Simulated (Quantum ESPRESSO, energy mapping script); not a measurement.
# Spin model of MnS2 monolayer from collinear orders, part 2 of 2

Aim: the exchange couplings of MnS2 monolayer from the energies of a few collinear orders, and the ordering temperature that they give.

PBE with U = 4.6 eV on Mn d, ortho-atomic projectors; plane waves, U on orthogonalised atomic orbitals unless named otherwise, collinear spin, no spin–orbit coupling.

So far. Step 3 (Run 1 (parallel; cell A, 6 atoms)): The run ends ferromagnetic.

## 4. Compensated +− start in cell A (6 atoms)

Level of this step: PBE with U = 4.6 eV on Mn d, ortho-atomic projectors, GBRV potentials (Quantum ESPRESSO).

This order reverses 4 of the 6 neighbours at 3.36 Å and 4 of the 6 neighbours at 5.82 Å, counted for an average magnetic atom.

pw.in

```
&control
  calculation = 'scf'
  prefix = 'pw'
  outdir = './tmp/'
  pseudo_dir = './pseudo/'
  verbosity = 'low'
/
&system
  ibrav = 0
  nat = 6
  ntyp = 3
  ecutwfc = 45
  ecutrho = 360
  nbnd = 39
  occupations = 'smearing'
  smearing = 'fd'
  degauss = 0.00367493
  nspin = 2
  starting_magnetization(1) = 0.3000
  starting_magnetization(2) = -0.3000
/
&electrons
  conv_thr = 1.5e-08
  electron_maxstep = 120
  mixing_beta = 0.3
  mixing_mode = 'plain'
/
ATOMIC_SPECIES
  Mn1 54.9380 Mn.upf
  Mn2 54.9380 Mn.upf
  S 32.0600 S.upf
CELL_PARAMETERS angstrom
  3.36215786 0.00000000 0.00000000
  -3.36215786 5.82342824 0.00000000
  0.00000000 0.00000000 17.61412800
ATOMIC_POSITIONS crystal
  Mn1 0.00000000 0.00000000 0.50000000
  Mn2 0.00000000 0.50000000 0.50000000
  S 0.33333333 0.33333333 0.57420500
  S 0.33333333 0.83333333 0.57420500
  S 0.66666667 0.16666667 0.42579500
  S 0.66666667 0.66666667 0.42579500
K_POINTS automatic
  8 4 1 0 0 0
HUBBARD {ortho-atomic}
U Mn1-3d 4.6
U Mn2-3d 4.6
```

Run with:

```
> OMP_NUM_THREADS=1 mpirun -n 4 pw.x -nk 4 -in pw.in > pw.out
```

Output:

```text
[banner, memory and clock lines left out]
Program PWSCF v.7.5 starts
[...]
unit-cell volume          =    2327.3118 (a.u.)^3
     number of atoms/cell      =            6
[...]
number of electrons       =        54.00
     number of Kohn-Sham states=           39
     kinetic-energy cutoff     =      45.0000  Ry
     charge density cutoff     =     360.0000  Ry
     scf convergence threshold =      1.5E-08
[...]
Exchange-correlation=  SLA  PW   PBX  PBC
[...]
Hubbard projectors: ortho-atomic
     Hubbard parameters of DFT+U (Dudarev formulation) in eV:
[...]
atomic species   magnetization
[...]
4 Sym. Ops., with inversion, found
[...]
number of k points=    13  Fermi-Dirac smearing, width (Ry)=  0.0037
[...]
Number of occupied Hubbard levels =   10.0000
     Atomic wfc used for Hubbard projectors are orthogonalized
[...]
iteration #  1     ecut=    45.00 Ry     beta= 0.30
[...]
Number of occupied Hubbard levels =    9.0779
[...]
total energy              =    -518.13065532 Ry
     estimated scf accuracy    <       1.98266070 Ry
     total magnetization       =     0.00 Bohr mag/cell
     absolute magnetization    =     8.40 Bohr mag/cell
     iteration #  2     ecut=    45.00 Ry     beta= 0.30
[...]
total energy              =    -518.50638369 Ry
     estimated scf accuracy    <       0.89575324 Ry
     total magnetization       =     0.00 Bohr mag/cell
     absolute magnetization    =     8.45 Bohr mag/cell
     iteration #  3     ecut=    45.00 Ry     beta= 0.30
[...]
total energy              =    -518.63433344 Ry
     estimated scf accuracy    <       0.06380371 Ry
     total magnetization       =    -0.00 Bohr mag/cell
     absolute magnetization    =     8.61 Bohr mag/cell
[...]
total energy              =    -518.66201960 Ry
[...]
iteration # 15     ecut=    45.00 Ry     beta= 0.30
[...]
total energy              =    -518.66201968 Ry
     estimated scf accuracy    <       0.00000002 Ry
     total magnetization       =    -0.00 Bohr mag/cell
     absolute magnetization    =     8.58 Bohr mag/cell
     iteration # 16     ecut=    45.00 Ry     beta= 0.30
[...]
Magnetic moment per site  (integrated on atomic sphere of radius R)
     atom   1 (R=0.287)  charge= 12.8582  magn=  3.4310
     atom   2 (R=0.287)  charge= 12.8582  magn= -3.4310
[...]
eigenvectors (columns):
[...]
occupation matrix ns (before diag.):
[...]
SPIN  2
     eigenvalues:
[...]
eigenvectors (columns):
[...]
occupation matrix ns (before diag.):
[...]
0.000  0.000 -0.098  0.925 -0.000
       0.000 -0.100  0.000 -0.000  0.922
     Number of occupied Hubbard levels =   10.7247
 ------ SPIN UP ------------
          k = 0.0000 0.0000 0.0000 ( 11893 PWs)   bands (ev):
   -83.4205 -79.2965 -52.1527 -52.1210 -52.1182 -48.1194 -48.0983 -48.0934
   -15.6883 -14.0023 -13.7625 -13.7527  -8.1147  -7.7201  -6.9245  -6.6687
    -6.5796  -6.0445  -5.5003  -4.9711  -3.7550  -3.7150  -3.5085  -3.3757
[...]
2.0453   2.2429   3.6237   3.9796   4.3707   4.6302   4.7427
          k = 0.0000 0.1443 0.0000 ( 11867 PWs)   bands (ev):
[...]
1.8820   1.9087   3.9317   4.2446   4.4013   4.9280   5.4479
          k = 0.0000-0.2887 0.0000 ( 11816 PWs)   bands (ev):
[...]
1.8802   1.9329   4.6236   4.6473   4.8716   4.9217   5.3452
          k = 0.1250 0.0722 0.0000 ( 11864 PWs)   bands (ev):
[...]
k = 0.3750-0.0722 0.0000 ( 11878 PWs)   bands (ev):
[...]
k =-0.5000-0.2887 0.0000 ( 11908 PWs)   bands (ev):
[...]
k =-0.5000-0.1443 0.0000 ( 11882 PWs)   bands (ev):
[...]
k =-0.5000-0.5774 0.0000 ( 11842 PWs)   bands (ev):
[...]
------ SPIN DOWN ----------
[...]
k = 0.0000-0.2887 0.0000 ( 11816 PWs)   bands (ev):
[...]
k = 0.2500 0.0000 0.0000 ( 11866 PWs)   bands (ev):
[...]
k = 0.3750 0.2165 0.0000 ( 11885 PWs)   bands (ev):
[...]
k = 0.3750-0.0722 0.0000 ( 11878 PWs)   bands (ev):
[...]
k =-0.5000-0.2887 0.0000 ( 11908 PWs)   bands (ev):
[...]
k =-0.5000-0.1443 0.0000 ( 11882 PWs)   bands (ev):
[...]
2.0102   2.1972   4.7106   5.0706   5.8603   5.8775   6.5790
          k =-0.5000-0.5774 0.0000 ( 11842 PWs)   bands (ev):
[...]
-6.1778  -5.9223  -5.8874  -5.4013  -4.9726  -4.6425  -4.1511  -4.0990
    -4.0304  -3.1172  -3.1137  -1.3579  -0.4765   1.0283   1.3597   1.6664
     2.0093   2.1010   5.5442   5.7048   5.7734   5.9531   7.0098
     the Fermi energy is    -1.5168 ev
!    total energy              =    -518.66201973 Ry
     estimated scf accuracy    <          2.9E-09 Ry
     smearing contrib. (-TS)   =      -0.00094915 Ry
     internal energy E=F+TS    =    -518.66107058 Ry
     The total energy is F=E-TS. E is the sum of the following terms:
     one-electron contribution =   -2137.60886067 Ry
     hartree contribution      =    1068.87854014 Ry
     xc contribution           =     -87.05315414 Ry
     ewald contribution        =     636.79799038 Ry
     Hubbard energy            =       0.32441371 Ry
     total magnetization       =     0.00 Bohr mag/cell
     absolute magnetization    =     8.58 Bohr mag/cell
     convergence has been achieved in  16 iterations
```

Wall time 4.5 min (4 MPI ranks of Intel Xeon Platinum 8223CL at 3.00GHz (Skylake/Cascade Lake), shared host); peak memory 2 GiB; 18 min of CPU time.

Spin moment in the sphere by atom:

```csv
atom,spin moment in the sphere (μB)
Mn1,3.43
Mn2,-3.43
S3,0.09
S4,-0.09
S5,-0.09
S6,0.09
```

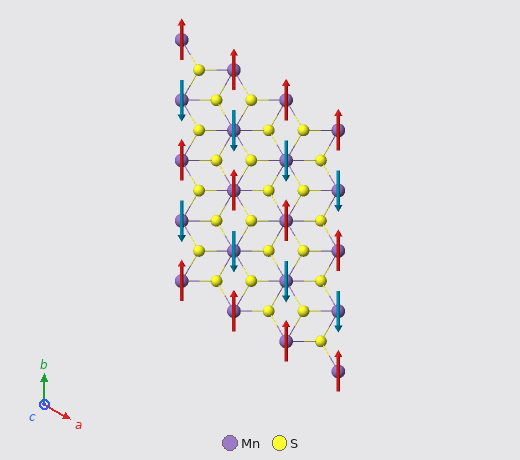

Spin moment in the sphere as arrows, the longest 3.43 μB. Up and down stand for the sign. Arrows give size and sign along the axis of quantisation, drawn up and down the page. The two directions have two colours. 3×2×1 cells are drawn. Some periodic images of atoms are drawn too.

The run ends antiferromagnetic, 100.20 meV a magnetic atom above the parallel order of its cell (energies taken at zero occupation width, not the printed F).

## 5. Run 3 (parallel; cell B, 9 atoms)

A new cell needs its own zero of energy.

pw.in

```
&control
  calculation = 'scf'
  prefix = 'pw'
  outdir = './tmp/'
  pseudo_dir = './pseudo/'
  verbosity = 'low'
/
&system
  ibrav = 0
  nat = 9
  ntyp = 2
  ecutwfc = 45
  ecutrho = 360
  nbnd = 64
  occupations = 'smearing'
  smearing = 'fd'
  degauss = 0.00367493
  nspin = 2
  starting_magnetization(1) = 0.3000
/
&electrons
  conv_thr = 2.2e-08
  electron_maxstep = 120
  mixing_beta = 0.3
  mixing_mode = 'plain'
/
ATOMIC_SPECIES
  Mn 54.9380 Mn.upf
  S 32.0600 S.upf
CELL_PARAMETERS angstrom
  0.00000000 5.82342824 0.00000000
  -5.04323679 8.73514236 0.00000000
  0.00000000 0.00000000 17.61412800
ATOMIC_POSITIONS crystal
  Mn 0.00000000 0.00000000 0.50000000
  Mn 0.00000000 0.33333333 0.50000000
  Mn 0.00000000 0.66666667 0.50000000
  S 0.33333333 0.00000000 0.57420500
  S 0.33333333 0.33333333 0.57420500
  S 0.33333333 0.66666667 0.57420500
  S 0.66666667 0.66666667 0.42579500
  S 0.66666667 0.00000000 0.42579500
  S 0.66666667 0.33333333 0.42579500
K_POINTS automatic
  8 8 1 0 0 0
HUBBARD {ortho-atomic}
U Mn-3d 4.6
```

Output:

```text
[banner, memory and clock lines left out]
Program PWSCF v.7.5 starts
[...]
unit-cell volume          =    3490.9678 (a.u.)^3
     number of atoms/cell      =            9
[...]
number of electrons       =        81.00
     number of Kohn-Sham states=           64
     kinetic-energy cutoff     =      45.0000  Ry
     charge density cutoff     =     360.0000  Ry
[...]
The total energy is F=E-TS. E is the sum of the following terms:
     one-electron contribution =   -3206.48744327 Ry
     hartree contribution      =    1603.41809520 Ry
     xc contribution           =    -130.61284162 Ry
     ewald contribution        =     955.19698557 Ry
     Hubbard energy            =       0.47161655 Ry
     total magnetization       =     9.00 Bohr mag/cell
     absolute magnetization    =    13.79 Bohr mag/cell
     convergence has been achieved in  14 iterations
[key lines of the parts left out:]
!    total energy              =    -778.01452946 Ry
the Fermi energy is    -1.3202 ev
```

Elapsed: 9 min, on 4 MPI ranks; peak memory 3.4 GiB; 36 min of CPU time.

The run ends ferromagnetic. For each magnetic atom its energy differs from the parallel run of the first cell by 1.60 meV, an error that one common reference would have brought in.

## 6. Order 4: uncompensated ++−, cell B of 9 atoms

This order reverses 4 of the 6 neighbours at 3.36 Å and 0 of the 6 neighbours at 5.82 Å, counted for an average magnetic atom.

Changes to pw.in since step 5:

```diff
@@ -10,6 +10,6 @@
   nat = 9
-  ntyp = 2
+  ntyp = 3
   ecutwfc = 45
   ecutrho = 360
-  nbnd = 64
+  nbnd = 59
   occupations = 'smearing'
@@ -19,2 +19,3 @@
   starting_magnetization(1) = 0.3000
+  starting_magnetization(2) = -0.3000
 /
@@ -27,3 +28,4 @@
 ATOMIC_SPECIES
-  Mn 54.9380 Mn.upf
+  Mn1 54.9380 Mn.upf
+  Mn2 54.9380 Mn.upf
   S 32.0600 S.upf
@@ -34,5 +36,5 @@
 ATOMIC_POSITIONS crystal
-  Mn 0.00000000 0.00000000 0.50000000
-  Mn 0.00000000 0.33333333 0.50000000
-  Mn 0.00000000 0.66666667 0.50000000
+  Mn1 0.00000000 0.00000000 0.50000000
+  Mn1 0.00000000 0.33333333 0.50000000
+  Mn2 0.00000000 0.66666667 0.50000000
   S 0.33333333 0.00000000 0.57420500
@@ -46,2 +48,3 @@
 HUBBARD {ortho-atomic}
-U Mn-3d 4.6
+U Mn1-3d 4.6
+U Mn2-3d 4.6
```

Output:

```text
[banner, memory and clock lines left out]
Program PWSCF v.7.5 starts
[...]
unit-cell volume          =    3490.9678 (a.u.)^3
     number of atoms/cell      =            9
[...]
number of electrons       =        81.00
     number of Kohn-Sham states=           59
     kinetic-energy cutoff     =      45.0000  Ry
     charge density cutoff     =     360.0000  Ry
[...]
The total energy is F=E-TS. E is the sum of the following terms:
     one-electron contribution =   -3206.35171684 Ry
     hartree contribution      =    1603.23913802 Ry
     xc contribution           =    -130.57060371 Ry
     ewald contribution        =     955.19698557 Ry
     Hubbard energy            =       0.48910552 Ry
     total magnetization       =     3.00 Bohr mag/cell
     absolute magnetization    =    12.87 Bohr mag/cell
     convergence has been achieved in  15 iterations
[key lines of the parts left out:]
!    total energy              =    -777.99735818 Ry
the Fermi energy is    -1.3468 ev
```

Run time: 9 min. Hardware: 4 MPI ranks; peak memory 3.5 GiB.

The run ends ferrimagnetic, 76.34 meV a magnetic atom above the parallel order of its cell (energies taken at zero occupation width, not the printed F).

## 7. Order 5: parallel, cell C of 9 atoms

A new cell needs its own zero of energy.

This run holds the same structure in another cell (a 5.823 → 3.362 Å, γ 30.0 → 120.0°).

pw.in

```
&control
  calculation = 'scf'
  prefix = 'pw'
  outdir = './tmp/'
  pseudo_dir = './pseudo/'
  verbosity = 'low'
/
&system
  ibrav = 0
  nat = 9
  ntyp = 2
  ecutwfc = 45
  ecutrho = 360
  nbnd = 64
  occupations = 'smearing'
  smearing = 'fd'
  degauss = 0.00367493
  nspin = 2
  starting_magnetization(1) = 0.3000
/
&electrons
  conv_thr = 2.2e-08
  electron_maxstep = 120
  mixing_beta = 0.3
  mixing_mode = 'plain'
/
ATOMIC_SPECIES
  Mn 54.9380 Mn.upf
  S 32.0600 S.upf
CELL_PARAMETERS angstrom
  3.36215786 0.00000000 0.00000000
  -5.04323679 8.73514236 0.00000000
  0.00000000 0.00000000 17.61412800
ATOMIC_POSITIONS crystal
  Mn 0.00000000 0.00000000 0.50000000
  Mn 0.00000000 0.33333333 0.50000000
  Mn 0.00000000 0.66666667 0.50000000
  S 0.33333333 0.22222222 0.57420500
  S 0.33333333 0.55555556 0.57420500
  S 0.33333333 0.88888889 0.57420500
  S 0.66666667 0.11111111 0.42579500
  S 0.66666667 0.44444444 0.42579500
  S 0.66666667 0.77777778 0.42579500
K_POINTS automatic
  9 3 1 0 0 0
HUBBARD {ortho-atomic}
U Mn-3d 4.6
```

Output:

```text
[banner, memory and clock lines left out]
Program PWSCF v.7.5 starts
[...]
unit-cell volume          =    3490.9678 (a.u.)^3
     number of atoms/cell      =            9
[...]
number of electrons       =        81.00
     number of Kohn-Sham states=           64
     kinetic-energy cutoff     =      45.0000  Ry
     charge density cutoff     =     360.0000  Ry
[...]
The total energy is F=E-TS. E is the sum of the following terms:
     one-electron contribution =   -3206.49858073 Ry
     hartree contribution      =    1603.43124798 Ry
     xc contribution           =    -130.61402680 Ry
     ewald contribution        =     955.19698557 Ry
     Hubbard energy            =       0.47122618 Ry
     total magnetization       =     9.00 Bohr mag/cell
     absolute magnetization    =    13.80 Bohr mag/cell
     convergence has been achieved in  14 iterations
[key lines of the parts left out:]
!    total energy              =    -778.01436795 Ry
the Fermi energy is    -1.3279 ev
```

Elapsed: 6.2 min, on 4 MPI ranks; peak memory 3 GiB.

The run ends ferromagnetic. For each magnetic atom its energy differs from the parallel run of the first cell by 2.96 meV, an error that one common reference would have brought in.

## 8. Order 6: uncompensated ++−, cell C of 9 atoms

This order reverses 2.67 of the 6 neighbours at 3.36 Å and 4 of the 6 neighbours at 5.82 Å, counted for an average magnetic atom.

Changes to pw.in since step 7:

```diff
@@ -10,6 +10,6 @@
   nat = 9
-  ntyp = 2
+  ntyp = 3
   ecutwfc = 45
   ecutrho = 360
-  nbnd = 64
+  nbnd = 59
   occupations = 'smearing'
@@ -19,2 +19,3 @@
   starting_magnetization(1) = 0.3000
+  starting_magnetization(2) = -0.3000
 /
@@ -27,3 +28,4 @@
 ATOMIC_SPECIES
-  Mn 54.9380 Mn.upf
+  Mn1 54.9380 Mn.upf
+  Mn2 54.9380 Mn.upf
   S 32.0600 S.upf
@@ -34,5 +36,5 @@
 ATOMIC_POSITIONS crystal
-  Mn 0.00000000 0.00000000 0.50000000
-  Mn 0.00000000 0.33333333 0.50000000
-  Mn 0.00000000 0.66666667 0.50000000
+  Mn1 0.00000000 0.00000000 0.50000000
+  Mn1 0.00000000 0.33333333 0.50000000
+  Mn2 0.00000000 0.66666667 0.50000000
   S 0.33333333 0.22222222 0.57420500
@@ -46,2 +48,3 @@
 HUBBARD {ortho-atomic}
-U Mn-3d 4.6
+U Mn1-3d 4.6
+U Mn2-3d 4.6
```

Output:

```text
[banner, memory and clock lines left out]
Program PWSCF v.7.5 starts
[...]
unit-cell volume          =    3490.9678 (a.u.)^3
     number of atoms/cell      =            9
[...]
number of electrons       =        81.00
     number of Kohn-Sham states=           59
     kinetic-energy cutoff     =      45.0000  Ry
     charge density cutoff     =     360.0000  Ry
[...]
The total energy is F=E-TS. E is the sum of the following terms:
     one-electron contribution =   -3206.42939738 Ry
     hartree contribution      =    1603.32926447 Ry
     xc contribution           =    -130.58240034 Ry
     ewald contribution        =     955.19698557 Ry
     Hubbard energy            =       0.48488709 Ry
     total magnetization       =     3.00 Bohr mag/cell
     absolute magnetization    =    13.14 Bohr mag/cell
     convergence has been achieved in  16 iterations
[key lines of the parts left out:]
!    total energy              =    -778.00116525 Ry
the Fermi energy is    -1.3426 ev
```

Wall time 7.4 min (4 MPI ranks); peak memory 2.9 GiB.

The run ends ferrimagnetic, 58.25 meV a magnetic atom above the parallel order of its cell (energies taken at zero occupation width, not the printed F).

## 9. The fit

Each energy difference is a sum of couplings weighted by the pairs that the order reverses. A few near shells are fitted to the differences by least squares. Energies are those extrapolated to zero occupation width, not the free energies F.

The orders side by side; each is measured from the parallel order in the same cell and on the same mesh:

```csv
order,atoms,energy (meV a magnetic atom),moments (μB),moments kept as typed,"opposed neighbours at 3.36, 5.82 Å"
parallel in cell A,6,0.00,3.52,yes,"0, 0"
compensated +− in cell A,6,100.20,3.43,yes,"4, 4"
parallel in cell B,9,0.00,3.51,yes,"0, 0"
uncompensated ++− in cell B,9,76.34,3.38 to 3.45,yes,"4, 0"
parallel in cell C,9,0.00,3.51,yes,"0, 0"
uncompensated ++− in cell C,9,58.25,3.42 to 3.46,yes,"2.67, 4"
```

The Heisenberg fit (each pair counts twice, positive J is ferromagnetic):

```csv
pair,distance (Å),neighbours,J (meV)
Mn–Mn,3.36,6,9.87
Mn–Mn,5.82,6,1.68
```

Adding the shell at 6.72 Å gives 12, 0.92 and -2.1 meV, an exact solve that tests nothing.

The script's first fit took in one more shell; these couplings were computed anew from the same energies.

Limits of this fit: some orders are gapless and others have a gap.

## 10. Outcome

```
lowest order tried                    : parallel
largest fitted value, Mn–Mn at 3.36 Å : 9.87 meV
```

What this shows: Of the orders tried, MnS2 monolayer prefers parallel moments under PBE+U (4.6 eV), QE, GBRV. The largest fitted coupling is the Mn–Mn pair at 3.36 Å, ferromagnetic at 9.9 meV, across a ligand at about 92°. The orders also reverse pairs at 6.72 Å, which are not fitted, so the fitted values hold their part too. With 3 differences for 2 couplings the fit misses by 7.8 meV at most, which is not small: farther shells, terms beyond the Heisenberg form or the mesh can cause that. Taking in the shell at 6.72 Å as well gives 12, 0.92 and -2.1 meV. The shorter fit, which has an equation to spare, is the one used. In the fitted orders moments change by up to 3.7 % against the parallel run of the same cell, so their size stays put. The fit is in doubt: some orders are gapless and others have a gap. The couplings are then rough, the small ones most of all.

[Logs and program files are shortened in this print: banners, set-up blocks, solver, clock and traceback lines can be left out without a mark of their own.]

[Logs are printed without paths, hosts, clocks, repeated set-up lines and the standing remarks that a program may print on its own settings, such as how far it seeks lower states.]

[Hosts, paths, dates, database ids (printed as entryN), source tags and the programs' standing remarks are cut or masked in the printed files.]

[Where a cell is said to come from a database of computed structures, the database is the Materials Project.]
